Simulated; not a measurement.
# CoGe: a trial structure relaxed, part 2 of 3

Aim: relax CoGe from this start, structure listed in a database for this formula (C2/m, No. 12), and see where it ends.

DFT PBE, scalar-relativistic, plane waves, PAW. Earlier steps stand in the parts before.

## Step 3: Rough relaxation on the coarse mesh

input.yaml reads:

```yaml
crystal:
  lattice:
    - [5.8129367118, -1.8551665411, 0.0]
    - [5.8129367118, 1.8551665411, 0.0]
    - [-0.8037508972, 0.0, 4.8052545811]
  atoms:
    - { symbol: Co, position: [0.0, 0.0, 0.0] }
    - { symbol: Co, position: [0.0, 0.0, 0.5] }
    - { symbol: Co, position: [0.80444698, 0.80444698, 0.67455549] }
    - { symbol: Co, position: [0.19555301, 0.19555301, 0.32544451] }
    - { symbol: Ge, position: [0.8163345, 0.8163345, 0.18169507] }
    - { symbol: Ge, position: [0.18366549, 0.18366549, 0.81830493] }
    - { symbol: Ge, position: [0.56983744, 0.56983744, 0.28241055] }
    - { symbol: Ge, position: [0.43016256, 0.43016256, 0.71758945] }
basis:
  ecutwfc: 420
kpoints:
  mp_grid: { grid: [6, 6, 4] }
hamiltonian:
  xc: pbe
scf:
  occupations: { method: gaussian, width: 0.1 }
  lower_state_search: "off"
output:
  forces: true
  stress: true
  eigenvalues: true
relax:
  adjacent_minimum: "off"
  f_tol: 0.04
  max_steps: 70
  cell: { stress_tol: 0.4 }
```

The run is started by

```bash
dft run input.yaml --threads 4 --pin off --max-ram 10240MiB --backend cpu --events-out ev --progress --plain --runs-dir out
```

The log of the run:

```text
Warning: RAYON_NUM_THREADS=4 ignored (pool sized by the plan → 4); use --threads N
Engine: dft, aarch64-unknown-linux-gnu
Pseudopotentials: kind: paw
Pseudopotential: Co, paw, valence charge 17, recommended cutoff 420 eV (normal), Co.paw
Pseudopotential: Ge, paw, valence charge 14, recommended cutoff 420 eV (normal), Ge.paw
Functional definition: PBE
  parameter kappa = 0.804
  parameter beta = 0.06672455060314922
  exchange = pbe_x(kappa = kappa, mu = beta*pi^2/3)
  correlation = pbe_c(beta = beta)
Crystal: 8 atoms, lattice volume = 103.639 Å³
Basis set: ecut = 420 eV, 2013 PW (Γ), exchange–correlation on 90×90×72 points (8 copies of the dense FFT grid, shifted against one another)
Bands: 75, of which v1, the nominal top of the filled ones, is band 62 counted from 1 (61 counted from 0)
Symmetry: 4 space group operations
Space group: C2/m (ITA 12), of the structure as read, at distance tolerance 4.7e-5 Å
k-points: 47 of 144
Non-local potential: Co, projectors of the file, l = 0: 3, l = 1: 2, l = 2: 3, l = 3: 1
Non-local potential: Ge, projectors of the file, l = 0: 2, l = 1: 2, l = 2: 3, l = 3: 1
PAW form: soft (Blöchl's): semilocal exchange-correlation on the pseudo side does not see the compensation charge
PAW one-centre angular grid: Co, 590 points (default); XC on 64 Gauss nodes
PAW one-centre angular grid: Ge, 590 points (default); XC on 64 Gauss nodes
Initial density: superposition of atomic densities (neutral atoms: chi_scale 0, normalization atom), corrected by the library's trained network
Initial wavefunctions: pseudopotential atomic-orbital guess
Functional: x = pbe(κ = 0.804, μ = 0.2195149727645171), c = pbe(β = 0.06672455060314922)
SCF iter   1: F=—  HF=-37686.109167 eV  |F-HF|=—  |Δ(HF+E_count)|=         —  Δρ=1.26e-2  dr2=1.60e-1  ethr=1.77e-3  ⟨swp⟩=5.3  Hψ=11688  notcnv=0  defer=76
preconditioner: auto → Kerker (q_TF=auto, 2.811 Å⁻¹)  [metal: Δε(μ)=0.028 eV  Ē_g=16.456 eV  σ=0.100 eV  W_gap=0.16  n_scr=38 (ndim 8)  ℏωp=35.0 eV  f_vac=0.005  D(μ)=3.80/eV (n_scr^D=32)]
SCF iter   2: F=—  HF=-37686.103116 eV  |F-HF|=—  |Δ(HF+E_count)|=   6.05e-3  Δρ=5.47e-3  dr2=3.93e-2  ethr=1.29e-4  ⟨swp⟩=1.0  Hψ=4089  notcnv=0  defer=81
SCF iter   3: F=—  HF=-37686.101033 eV  |F-HF|=—  |Δ(HF+E_count)|=   2.08e-3  Δρ=1.05e-3  dr2=2.64e-3  ethr=3.17e-5  ⟨swp⟩=1.0  Hψ=3256  notcnv=0  defer=81
SCF iter   4: F=—  HF=-37686.100864 eV  |F-HF|=—  |Δ(HF+E_count)|=   1.69e-4  Δρ=3.52e-4  dr2=1.54e-4  ethr=2.13e-6  ⟨swp⟩=2.4  Hψ=5008  notcnv=0  defer=81
SCF iter   5: F=—  HF=-37686.100841 eV  |F-HF|=—  |Δ(HF+E_count)|=   2.21e-5  Δρ=1.64e-4  dr2=2.52e-5  ethr=1.24e-7  ⟨swp⟩=2.0  Hψ=5315  notcnv=0  defer=81
SCF iter   6: F=—  HF=-37686.100872 eV  |F-HF|=—  |Δ(HF+E_count)|=   3.03e-5  Δρ=8.48e-5  dr2=8.14e-6  ethr=2.03e-8  ⟨swp⟩=2.0  Hψ=5341  notcnv=0  defer=81
SCF iter   7: F=—  HF=-37686.100872 eV  |F-HF|=—  |Δ(HF+E_count)|=  3.93e-10  Δρ=3.95e-5  dr2=2.37e-6  ethr=6.56e-9  ⟨swp⟩=2.7  Hψ=6254  notcnv=0  defer=81
SCF iter   8: F=—  HF=-37686.100872 eV  |F-HF|=—  |Δ(HF+E_count)|=   2.61e-7  Δρ=2.14e-5  dr2=3.62e-7  ethr=1.92e-9  ⟨swp⟩=2.0  Hψ=5399  notcnv=0  defer=81
SCF iter   9: F=-37686.100871 eV  HF=-37686.100871 eV  |F-HF|=1.64e-8  |Δ(HF+E_count)|=   2.88e-8  Δρ=4.64e-6  dr2=3.08e-8  ethr=8.06e-11  ⟨swp⟩=8.7  Hψ=13049  notcnv=0
SCF 1 converged in 9 iterations: F = -37686.100871 eV  dr2 = 3.08e-8
relax step   1: F+E_penalty+E_count = -37686.10087146 eV  Δ(F+E_penalty+E_count) = +0.000e0 eV  max|allowed force component| = 2.216e-1 eV/Å  Δτ_max = 0.0000 Å  P = +6.011 GPa  Ω = 103.639 Å³  (9 SCF iters, dr2 threshold 1.00e-7 eV, accepted)
Crystal: 8 atoms, lattice volume = 106.029 Å³
Basis set: ecut = 420 eV, 2077 PW (Γ), exchange–correlation on 90×90×72 points (8 copies of the dense FFT grid, shifted against one another)
Initial density: handed on by an earlier stage of this run
Initial wavefunctions: those handed on with the density
iter 1 solved again at ethr=1.27e-5 eV; its pass at ethr=3.10e-3 eV (dr2=1.57e-2 eV) is discarded
SCF iter   1: F=—  HF=-37686.159870 eV  |F-HF|=—  |Δ(HF+E_count)|=         —  Δρ=2.80e-3  dr2=1.53e-2  ethr=1.27e-5  ⟨swp⟩=1.9  Hψ=14022  notcnv=0
preconditioner: auto → Kerker (q_TF=auto, 2.800 Å⁻¹)  [metal: Δε(μ)=0.018 eV  Ē_g=16.344 eV  σ=0.100 eV  W_gap=0.10  n_scr=38 (ndim 8)  ℏωp=34.6 eV  f_vac=0.006  D(μ)=4.19/eV (n_scr^D=36)]
SCF iter   2: F=—  HF=-37686.158556 eV  |F-HF|=—  |Δ(HF+E_count)|=   1.31e-3  Δρ=1.74e-3  dr2=7.24e-3  ethr=1.23e-5  ⟨swp⟩=1.0  Hψ=3525  notcnv=0
SCF iter   3: F=—  HF=-37686.157096 eV  |F-HF|=—  |Δ(HF+E_count)|=   1.46e-3  Δρ=4.42e-4  dr2=3.99e-4  ethr=5.84e-6  ⟨swp⟩=2.0  Hψ=3918  notcnv=0
SCF iter   4: F=—  HF=-37686.157079 eV  |F-HF|=—  |Δ(HF+E_count)|=   1.70e-5  Δρ=2.23e-4  dr2=4.78e-5  ethr=3.22e-7  ⟨swp⟩=2.0  Hψ=5383  notcnv=0
SCF iter   5: F=—  HF=-37686.157087 eV  |F-HF|=—  |Δ(HF+E_count)|=   8.80e-6  Δρ=1.22e-4  dr2=1.50e-5  ethr=3.86e-8  ⟨swp⟩=2.0  Hψ=5741  notcnv=0
SCF iter   6: F=—  HF=-37686.157086 eV  |F-HF|=—  |Δ(HF+E_count)|=   1.69e-6  Δρ=7.58e-5  dr2=5.02e-6  ethr=1.21e-8  ⟨swp⟩=2.0  Hψ=5615  notcnv=0
SCF iter   7: F=-37686.157085 eV  HF=-37686.157085 eV  |F-HF|=8.27e-8  |Δ(HF+E_count)|=   3.62e-7  Δρ=1.87e-5  dr2=5.65e-7  ethr=6.45e-10  ⟨swp⟩=3.0  Hψ=13694  notcnv=0
SCF 2 converged in 7 iterations: F = -37686.157085 eV  dr2 = 5.65e-7
relax step   2: F+E_penalty+E_count = -37686.15708536 eV  Δ(F+E_penalty+E_count) = -5.621e-2 eV  max|allowed force component| = 1.016e-1 eV/Å  Δτ_max = 0.0095 Å  P = +1.940 GPa  Ω = 106.029 Å³  energy of the carried Pulay correction = -1.345e-3 eV  (7 SCF iters, dr2 threshold 8.00e-7 eV, accepted)
Crystal: 8 atoms, lattice volume = 107.102 Å³
Basis set: ecut = 420 eV, 2111 PW (Γ), exchange–correlation on 90×90×72 points (8 copies of the dense FFT grid, shifted against one another)
iter 1 solved again at ethr=4.64e-6 eV; its pass at ethr=3.10e-3 eV (dr2=5.76e-3 eV) is discarded
SCF iter   1: F=—  HF=-37686.165181 eV  |F-HF|=—  |Δ(HF+E_count)|=         —  Δρ=1.80e-3  dr2=5.63e-3  ethr=4.64e-6  ⟨swp⟩=1.8  Hψ=14142  notcnv=0
preconditioner: auto → Kerker (q_TF=auto, 2.796 Å⁻¹)  [metal: Δε(μ)=0.025 eV  Ē_g=16.278 eV  σ=0.100 eV  W_gap=0.14  n_scr=42 (ndim 8)  ℏωp=34.4 eV  f_vac=0.006  D(μ)=4.24/eV (n_scr^D=36)]
SCF iter   2: F=—  HF=-37686.164819 eV  |F-HF|=—  |Δ(HF+E_count)|=   3.62e-4  Δρ=9.89e-4  dr2=2.31e-3  ethr=4.54e-6  ⟨swp⟩=1.0  Hψ=3525  notcnv=0
SCF iter   3: F=—  HF=-37686.164459 eV  |F-HF|=—  |Δ(HF+E_count)|=   3.60e-4  Δρ=2.31e-4  dr2=1.53e-4  ethr=1.86e-6  ⟨swp⟩=1.3  Hψ=3574  notcnv=0
SCF iter   4: F=—  HF=-37686.164503 eV  |F-HF|=—  |Δ(HF+E_count)|=   4.36e-5  Δρ=1.35e-4  dr2=1.79e-5  ethr=1.24e-7  ⟨swp⟩=2.3  Hψ=5268  notcnv=0
SCF iter   5: F=—  HF=-37686.164502 eV  |F-HF|=—  |Δ(HF+E_count)|=   4.21e-7  Δρ=5.67e-5  dr2=3.46e-6  ethr=1.45e-8  ⟨swp⟩=2.0  Hψ=4696  notcnv=0
SCF iter   6: F=—  HF=-37686.164501 eV  |F-HF|=—  |Δ(HF+E_count)|=   1.13e-6  Δρ=3.66e-5  dr2=1.43e-6  ethr=6.45e-10  ⟨swp⟩=5.2  Hψ=13966  notcnv=0
SCF iter   7: F=-37686.164501 eV  HF=-37686.164501 eV  |F-HF|=2.40e-8  |Δ(HF+E_count)|=   2.67e-8  Δρ=1.05e-5  dr2=1.63e-7  ethr=6.45e-10  ⟨swp⟩=4.4  Hψ=11213  notcnv=0
SCF 3 converged in 7 iterations: F = -37686.164501 eV  dr2 = 1.63e-7
relax step   3: F+E_penalty+E_count = -37686.16450130 eV  Δ(F+E_penalty+E_count) = -7.416e-3 eV  max|allowed force component| = 2.613e-2 eV/Å  Δτ_max = 0.0042 Å  P = +0.130 GPa  Ω = 107.102 Å³  energy of the carried Pulay correction = -1.939e-3 eV  (7 SCF iters, dr2 threshold 8.00e-7 eV, accepted)
Initial wavefunctions: pseudopotential atomic-orbital guess (no wavefunctions were taken with the density)
iter 1 solved again at ethr=1.73e-7 eV; its pass at ethr=3.10e-3 eV (dr2=2.15e-4 eV) is discarded
SCF iter   1: F=—  HF=-37686.160860 eV  |F-HF|=—  |Δ(HF+E_count)|=         —  Δρ=1.12e-3  dr2=2.99e-5  ethr=1.73e-7  ⟨swp⟩=3.2  Hψ=19533  notcnv=0
preconditioner: auto → Kerker (q_TF=auto, 2.796 Å⁻¹)  [metal: Δε(μ)=0.026 eV  Ē_g=16.273 eV  σ=0.100 eV  W_gap=0.15  n_scr=42 (ndim 8)  ℏωp=34.4 eV  f_vac=0.005  D(μ)=4.23/eV (n_scr^D=36)]
SCF iter   2: F=—  HF=-37686.165147 eV  |F-HF|=—  |Δ(HF+E_count)|=   4.29e-3  Δρ=5.75e-4  dr2=1.17e-5  ethr=2.41e-8  ⟨swp⟩=2.0  Hψ=4655  notcnv=0
SCF iter   3: F=—  HF=-37686.166593 eV  |F-HF|=—  |Δ(HF+E_count)|=   1.45e-3  Δρ=3.79e-5  dr2=3.77e-7  ethr=9.40e-9  ⟨swp⟩=2.0  Hψ=4268  notcnv=0
SCF iter   4: F=—  HF=-37686.166624 eV  |F-HF|=—  |Δ(HF+E_count)|=   3.04e-5  Δρ=7.64e-6  dr2=5.58e-8  ethr=3.04e-10  ⟨swp⟩=2.0  Hψ=5688  notcnv=0
SCF iter   5: F=—  HF=-37686.166624 eV  |F-HF|=—  |Δ(HF+E_count)|=   1.79e-8  Δρ=5.80e-6  dr2=2.18e-8  ethr=4.50e-11  ⟨swp⟩=2.0  Hψ=6434  notcnv=0
SCF iter   6: F=-37686.166624 eV  HF=-37686.166624 eV  |F-HF|=1.75e-9  |Δ(HF+E_count)|=   9.15e-8  Δρ=1.95e-6  dr2=4.86e-9  ethr=4.13e-12  ⟨swp⟩=3.0  Hψ=12244  notcnv=0
SCF 4 converged in 6 iterations: F = -37686.166624 eV  dr2 = 4.86e-9
relax step   4: F+E_penalty+E_count = -37686.16662366 eV  Δ(F+E_penalty+E_count) = -2.122e-3 eV  max|allowed force component| = 2.606e-2 eV/Å  Δτ_max = 0.0000 Å  P = +0.158 GPa  Ω = 107.102 Å³  stress off target by 2.92e-1 GPa  SCF on the basis re-selected at this cell (its energy is not comparable with the rows above)  (6 SCF iters)
basis re-selected at this cell: Δ(F+E_penalty+E_count) = -2.122e-3 eV, ΔP = +0.028 GPa vs the last step (what re-selecting the basis moved, of the pressure what is left beyond the Pulay correction that the steps carried, after the strain that the cell walked since its last selection, with what the two solves' SCF thresholds leave and, on support functions, any second-order correction that the steps lacked; it is no measure of the basis error at this ecutwfc). This SCF's stress stands 2.92e-1 GPa from its target on what of the cell is left free (relax.cell.stress_tol is 4.00e-1 GPa) and its largest allowed force component is 2.61e-2 eV/Å (relax.f_tol is 4.00e-2 eV/Å): within both
SCF converged after 6 iterations
Free energy (F): -37686.166624 eV
Harris-Foulkes:  -37686.166624 eV  (|F-HF|=1.75e-9)
Internal energy: -37686.145449 eV  (E = F + TS)
E sigma→0 (E₀):  -37686.156036 eV
Entropy (-TS):   -0.021175 eV (-2.647 meV/atom)
Fermi energy:    15.430925 eV
--- Per-component energies (eV) ---
  E_band       = -1387.483533
  E_kinetic    = 2275.297635
  E_local      = -21311.057801  (includes V_loc(G=0)·N_el)
  E_nonlocal   = 3505.260793
  E_hartree    = 9228.018643
  E_xc         = -942.238089
  E_vxc        = -1085.010150  (∫ρ·V_xc dr)
  E_paw        = -14152.269117  (= ΣΔE_a)
  E_vpaw       = -3228.012885  (= ΣTr[D̂ρ^β])
  E_aug_tail   = 0.001735  (compensation charges beyond the density's cutoff)
  E_ewald      = -16289.159248
  E_smearing   = -0.021175  (= −TS)
  E_closure    = 0.000000  (closes the sum)
  Σ components = -37686.166624   (vs F -37686.166624, Δ=0.00e0)
--- Forces (eV/Å), atoms counted from 1 ---
  atom   1  Co     0.00000000     0.00000000     0.00000000
  atom   2  Co     0.00000000     0.00000000    -0.00000000
  atom   3  Co    -0.02605740    -0.00000000    -0.00640544
  atom   4  Co     0.02605740     0.00000000     0.00640544
  atom   5  Ge     0.00608109     0.00000000    -0.01204367
  atom   6  Ge    -0.00608109    -0.00000000     0.01204367
  atom   7  Ge    -0.00186966    -0.00000000     0.00101214
  atom   8  Ge     0.00186966     0.00000000    -0.00101214
  max |Σ_I F_I| component: 1.73e-18 eV/Å
--- Stress (GPa, compression-positive) ---
        0.090231      -0.000000      -0.073290
       -0.000000       0.291635      -0.000000
       -0.073290      -0.000000       0.091850
  P = ⅓ Tr σ = 0.1579 GPa (1.579 kbar)
--- Band table (eV; the first three rows and the last of 47) ---
  k-point 0: bands = ["-79.2706", "-79.2188", "-79.1323", "-79.1268", "-42.7420", "-42.5984", "-42.5551", "-42.5499", "-42.5283", "-42.5249", "-42.5067", "-42.4504", "-42.4350", "-42.4127", "-42.4054", "-42.3803", "-9.1574", "-9.1309", "-9.1176", "-9.1045", "-9.0968", "-9.0846", "-9.0841", "-9.0636", "-9.0632", "-9.0570", "-9.0547", "-9.0486", "-9.0367", "-9.0263", "-9.0189", "-9.0175", "-9.0123", "-8.9966", "-8.9943", "-8.9796", "2.7194", "6.2905", "6.8097", "7.6456", "9.8780", "10.4874", "11.4107", "11.6812", "12.0258", "12.3900", "12.5386", "12.7298", "13.0108", "13.0343", "13.0828", "13.4254", "13.8240", "14.2480", "14.2671", "14.4282", "14.4841", "14.5771", "14.9392", "14.9402", "15.2320", "15.9814", "16.3194", "16.3549", "16.8765", "17.0793", "17.7962", "19.4877", "19.6976", "19.9056", "20.8805", "21.0511", "21.3931", "21.9506", "22.7098"]
  k-point 1: bands = ["-79.2693", "-79.2201", "-79.1323", "-79.1268", "-42.7175", "-42.6076", "-42.5550", "-42.5467", "-42.5315", "-42.5237", "-42.5128", "-42.4623", "-42.4349", "-42.4091", "-42.4055", "-42.3832", "-9.1572", "-9.1302", "-9.1210", "-9.1041", "-9.0956", "-9.0859", "-9.0786", "-9.0715", "-9.0625", "-9.0572", "-9.0496", "-9.0473", "-9.0352", "-9.0258", "-9.0201", "-9.0160", "-9.0123", "-8.9954", "-8.9945", "-8.9786", "3.1071", "5.8548", "6.4815", "7.5600", "9.7346", "10.5892", "11.4463", "11.5615", "12.2253", "12.2990", "12.6593", "12.8490", "12.9642", "13.0633", "13.2301", "13.3532", "13.7207", "13.9811", "14.2368", "14.3885", "14.5038", "14.8084", "14.8527", "14.9584", "15.3448", "16.0978", "16.4667", "16.5153", "16.9939", "17.7245", "18.7442", "19.1075", "19.1988", "19.9945", "20.1469", "20.5980", "21.1345", "21.6437", "22.6233"]
  k-point 2: bands = ["-79.2680", "-79.2214", "-79.1324", "-79.1267", "-42.6795", "-42.6300", "-42.5543", "-42.5393", "-42.5390", "-42.5217", "-42.5216", "-42.4729", "-42.4347", "-42.4056", "-42.4045", "-42.3871", "-9.1486", "-9.1477", "-9.1096", "-9.1007", "-9.0992", "-9.0871", "-9.0811", "-9.0735", "-9.0609", "-9.0580", "-9.0499", "-9.0395", "-9.0339", "-9.0291", "-9.0188", "-9.0154", "-9.0122", "-8.9952", "-8.9935", "-8.9778", "4.1324", "4.3403", "6.5548", "8.1002", "9.1744", "10.0282", "11.6813", "11.8535", "11.9764", "12.7162", "12.7501", "12.7686", "12.9095", "13.1918", "13.2836", "13.3617", "13.5803", "14.0256", "14.0367", "14.4511", "14.5142", "14.6285", "14.6992", "14.9865", "15.5159", "16.0471", "17.0265", "17.2401", "17.6187", "18.2695", "18.3958", "18.8680", "19.2695", "19.5586", "20.0754", "20.1414", "20.5407", "22.6424", "22.8799"]
  k-point 46: bands = ["-79.2680", "-79.2214", "-79.1324", "-79.1266", "-42.6789", "-42.6295", "-42.5528", "-42.5393", "-42.5389", "-42.5258", "-42.5189", "-42.4764", "-42.4347", "-42.4058", "-42.4056", "-42.3837", "-9.1503", "-9.1462", "-9.1072", "-9.1016", "-9.1015", "-9.0877", "-9.0806", "-9.0724", "-9.0650", "-9.0539", "-9.0515", "-9.0404", "-9.0329", "-9.0293", "-9.0177", "-9.0133", "-9.0114", "-8.9962", "-8.9945", "-8.9782", "4.8219", "4.8966", "5.1096", "6.4156", "11.0357", "11.3833", "11.8711", "12.0120", "12.0640", "12.2705", "12.5226", "12.7137", "12.9684", "13.2458", "13.2928", "13.3850", "13.3960", "14.1847", "14.2584", "14.3541", "14.3993", "14.5001", "14.6590", "14.9882", "15.7075", "16.2996", "16.5816", "16.6844", "17.1415", "17.9882", "18.7497", "18.8918", "19.6372", "19.6675", "19.7957", "20.8617", "21.1723", "21.8605", "21.9299"]
--- Relaxed structure (3 steps of the walk, 3 accepted, 1 SCFs on fresh bases) ---
  F+E_penalty+E_count = -37686.16662366 eV   max|allowed force component| = 2.606e-2 eV/Å   (the final SCF, on the basis selected at the relaxed cell)
  cell:  # Å, volume = 107.1022 Å³
    - [5.880914105596783, -1.8764507890557596, 0.0030938202674784944]
    - [5.880914105596783, 1.8764507890557596, 0.0030938202674784857]
    - [-0.810592584837739, -1.1344619990855888e-17, 4.85230734945867]
  atoms:
    - { symbol: Co, position: [-5.197176100710985e-18, -5.197176100710985e-18, -3.76158192263132e-35] }
    - { symbol: Co, position: [0.0, 0.0, 0.5000000000000001] }
    - { symbol: Co, position: [0.8041793701552234, 0.8041793701552234, 0.6751881401030125] }
    - { symbol: Co, position: [0.19582062984477672, 0.19582062984477672, 0.3248118598969875] }
    - { symbol: Ge, position: [0.8170238892622292, 0.8170238892622292, 0.18247981397345261] }
    - { symbol: Ge, position: [0.18297611073777081, 0.18297611073777081, 0.8175201860265474] }
    - { symbol: Ge, position: [0.5701420889979596, 0.5701420889979596, 0.2817515881976726] }
    - { symbol: Ge, position: [0.4298579110020404, 0.4298579110020404, 0.7182484118023276] }
```

It took 27 s on 4 threads of Arm Neoverse V1, shared host; peak memory 0.72 GiB.

Relaxation path:

| step | energy from step 1 (eV/cell) | largest force component (eV/Å) | pressure (GPa) | volume (Å³) |
| --- | --- | --- | --- | --- |
| 1 | 0.0000 | 0.2216 | 6.01 | 103.64 |
| 2 | -0.0562 | 0.1016 | 1.94 | 106.03 |
| 3 | -0.0636 | 0.0261 | 0.13 | 107.10 |
| 4 | -0.0658 | 0.0261 | 0.16 | 107.10 |

Step 1 is the start. Step 4 repeats the geometry before it on a plane-wave basis chosen anew for that cell, so its energy need not be comparable with the rows above.

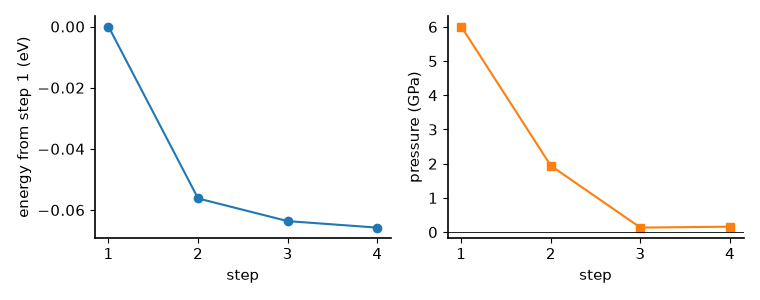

Energy and pressure along the relaxation.

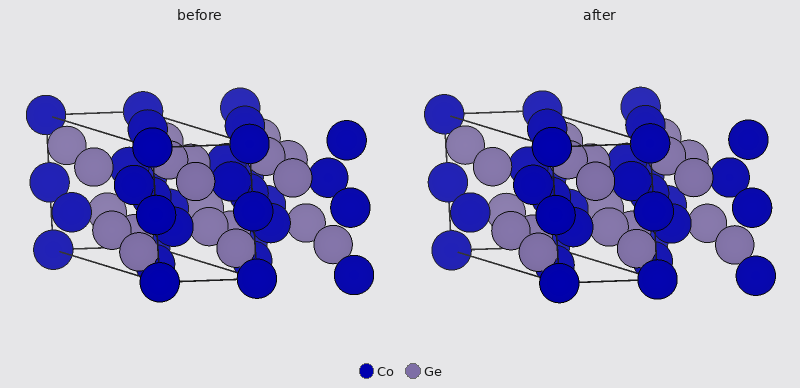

Before and after, at one scale.

Lengths and angles in the start's conventional setting:

|  | before | after | change |
| --- | --- | --- | --- |
| a (Å) | 11.626 | 11.762 | +1.2 % |
| b (Å) | 3.710 | 3.753 | +1.1 % |
| c (Å) | 4.872 | 4.920 | +1.0 % |
| β (°) | 99.50 | 99.45 | 0.0 % |
| volume (Å³/atom) | 12.95 | 13.39 | +3.3 % |
| shortest distance (Å) | 2.347 | 2.376 | +1.2 % |
| space group (0.01 Å) | C2/m | C2/m | same |

Forces and stress were held to the start's 4 operations: a distortion of lower symmetry was not tested.

(Continued in part 3 of 3.)
